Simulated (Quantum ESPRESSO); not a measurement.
# The band structure of TaAs

TaAs (space group I4₁md, No. 109), with a = 3.444 Å and c = 11.736 Å. The bands below were taken from an LDA calculation by Quantum ESPRESSO (a plane-wave cutoff of 544 eV and 14 × 14 × 14 k-points). Dots are the computed points. Zero is the Fermi level.

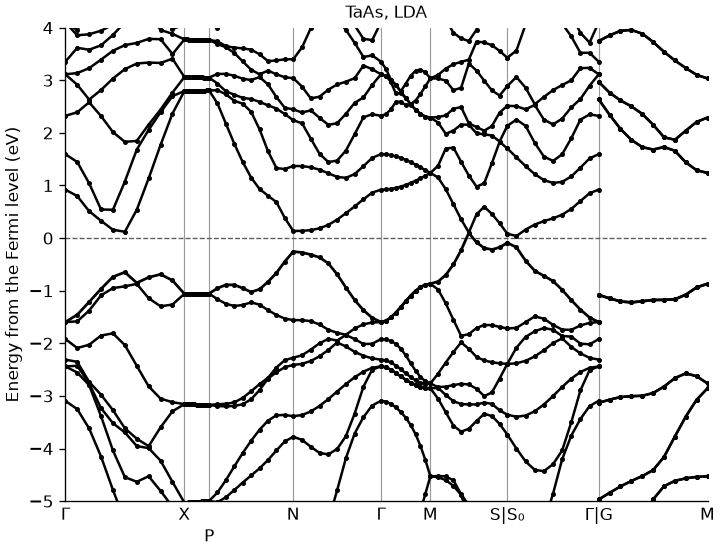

One band crosses the Fermi level on these lines, so there is no gap. It runs from −1.60 eV at Γ to 0.10 eV between S and M (about 50 % of the way from S). The run leaves out spin–orbit coupling, which for Ta splits and shifts bands noticeably.

Measured cost of this study's runs, whether or not they are used above (Quantum ESPRESSO's pw.x, LDA, TaAs, 4 atoms, cutoff 544.2 eV), all on 4 MPI ranks of Arm Neoverse V1, shared host:

| run | k-mesh | wall time |
| --- | --- | --- |
| SCF | 14×14×14 | 2.7 min |
| bands at fixed density | – | 79 s |

Each time is that of one step. Some steps read the files of earlier runs, which need not all be listed here.

[This study's Quantum ESPRESSO runs used version 7.5.]
